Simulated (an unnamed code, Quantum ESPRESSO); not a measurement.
# RbCaH3 (Pm-3m): what goes wrong in a phonon run, part 2 of 2

Aim: a sound run on RbCaH3 (Pm-3m), then inputs with one fault each.

Quantum ESPRESSO 7.5; DFT LDA, scalar-relativistic, plane waves, JTH PAW pseudopotentials.

So far. Step 2 (Self-consistent run for the response): The cell stands at -0.061 GPa, close enough for phonons.

### Step 3. Linear response at Γ (continued)

Born charge (rows field, columns displacement), before the sum rule (e), principal values of the symmetric part by kind of site:

```tsv
atom	atoms with these values	low	middle	high	mean
Rb1	1	1.08	1.08	1.08	1.08
Ca2	1	1.74	1.74	1.74	1.74
H3	3	-1.07	-0.88	-0.88	-0.94
```

In full for H3:

```
-1.07  0.00  0.00
 0.00 -0.88  0.00
 0.00  0.00 -0.88
```

High-frequency dielectric tensor:

```
3.46 0.00 0.00
0.00 3.46 0.00
0.00 0.00 3.46
```

The acoustic modes at Γ come out as far as 2.4 cm⁻¹ from zero, where they should vanish, a small numerical error; the Born charges miss their sum rule by 0.0060 e, which is good.

### Step 4. Ground state: a ground state far from converged

Contents of scf.in:

```
&control
   calculation = 'scf'
   prefix = 'x'
   outdir = './tmp'
   pseudo_dir = './pseudo'
   tprnfor = .true.
   tstress = .true.
/
&system
   ibrav = 1
   celldm(1) = 8.31463207
   nat = 5
   ntyp = 3
   ecutwfc = 40.0
   ecutrho = 200.0
   occupations = 'fixed'
   nbnd = 13
/
&electrons
   conv_thr = 0.001
   mixing_beta = 0.7
   electron_maxstep = 60
/
ATOMIC_SPECIES
 Rb     85.4678  Rb.upf
 Ca     40.0780  Ca.upf
 H       1.0080  H.upf
ATOMIC_POSITIONS crystal
 Rb     0.000000000   0.000000000   0.000000000
 Ca     0.500000000   0.500000000   0.500000000
 H      0.000000000   0.500000000   0.500000000
 H      0.500000000   0.000000000   0.500000000
 H      0.500000000   0.500000000   0.000000000
K_POINTS automatic
 4 4 4 0 0 0
```

Command:

```sh
OMP_NUM_THREADS=1 mpirun -n 4 pw.x -nk 4 -in scf.in > scf.out
```

What it wrote:

```text
[banners, grids, parts of the stress and lines that vanish by symmetry left out]
[banner, memory and clock lines left out]
Program PWSCF v.7.5

[...]
kinetic-energy cutoff     =      40.0000  Ry
     charge density cutoff     =     200.0000  Ry
     scf convergence threshold =      1.0E-03
[...]
Exchange-correlation= SLA PW NOGX NOGC
                           (   1   4   0   0   0   0   0)
[...]
48 Sym. Ops., with inversion, found
[...]
number of k points=    10
[...]
End of self-consistent calculation
[...]
highest occupied, lowest unoccupied level (ev):     2.6686    5.4622
!    total energy              =    -366.48760674 Ry
[...]
convergence has been achieved in   3 iterations
[...]
atom    1 type  1   force =     0.00000000    0.00000000    0.00000000
     atom    2 type  2   force =     0.00000000    0.00000000    0.00000000
     atom    3 type  3   force =     0.00000000    0.00000000    0.00000000
     atom    4 type  3   force =     0.00000000    0.00000000    0.00000000
     atom    5 type  3   force =     0.00000000    0.00000000    0.00000000
     Total force =     0.000000     Total SCF correction =     0.000000
[...]
total   stress  (Ry/bohr**3)                   (kbar)     P=       -3.13
[...]
XML data file, charge density, pseudopotentials, collected wavefunctions
```

Hardware: 4 MPI ranks of Arm Neoverse V2, shared host.

The run ended normally, but on settings that are not sound.

The fault: a ground state far from converged; the pressure is -0.313 GPa against -0.061 GPa in the sound run.

Errors of the wavefunctions pass into the response; the ground state has to be converged as tightly as in the sound run.

### Step 5. Ground state: a cutoff typed in eV

A fault is put into the input on purpose.

scf.in: that of step 4 with these lines changed.

```diff
@@ -13,4 +13,4 @@
    ntyp = 3
-   ecutwfc = 40.0
-   ecutrho = 200.0
+   ecutwfc = 544
+   ecutrho = 2720.0
    occupations = 'fixed'
@@ -19,3 +19,3 @@
 &electrons
-   conv_thr = 0.001
+   conv_thr = 1.0d-10
    mixing_beta = 0.7
```

What it wrote:

```text
[banners, grids, parts of the stress and lines that vanish by symmetry left out]
[banner, memory and clock lines left out]
Program PWSCF v.7.5

[...]
kinetic-energy cutoff     =     544.0000  Ry
     charge density cutoff     =    2720.0000  Ry
     scf convergence threshold =      1.0E-10
[...]
Exchange-correlation= SLA PW NOGX NOGC
                           (   1   4   0   0   0   0   0)
[...]
48 Sym. Ops., with inversion, found
[...]
number of k points=    10
[...]
ethr =  5.47E-09,  avg # of iterations =  5.7

     negative rho (up, down):  2.508E-05 0.000E+00

[key lines of the parts left out:]
total energy              =    -366.48906695 Ry
```

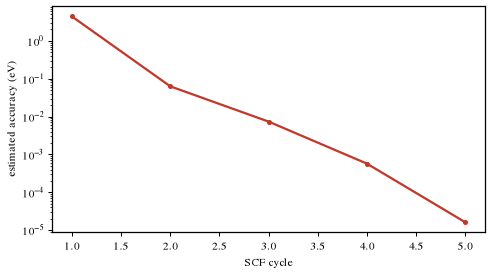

Estimated accuracy by cycle in this run.

The run was cut off at its time limit.

The fault: a cutoff typed in eV.

pw.x reads Rydberg, so the basis is 13.6 times higher in energy and about 50 times larger than meant.

### Step 6. Outcome

| Property | Result |
| --- | --- |
| A ground state far from converged (pw.x) | ran to the end; the pressure is -0.313 GPa against -0.061 GPa in the sound run |
| A cutoff typed in eV (pw.x) | cut off at the time limit |

In words: It runs on without an error for a ground state far from converged; there the results, not the exit status, have to be read. With a cutoff typed in eV the run met its time limit without a result.

[Host names and launcher messages were left out of these logs when they were recorded.]

[Logs are printed without paths, hosts, clocks, repeated set-up lines and the standing remarks that a program may print on its own settings, such as how far it seeks lower states.]

[Hosts, paths, dates, database ids (printed as entryN), source tags and the programs' standing remarks are cut or masked in the printed files.]
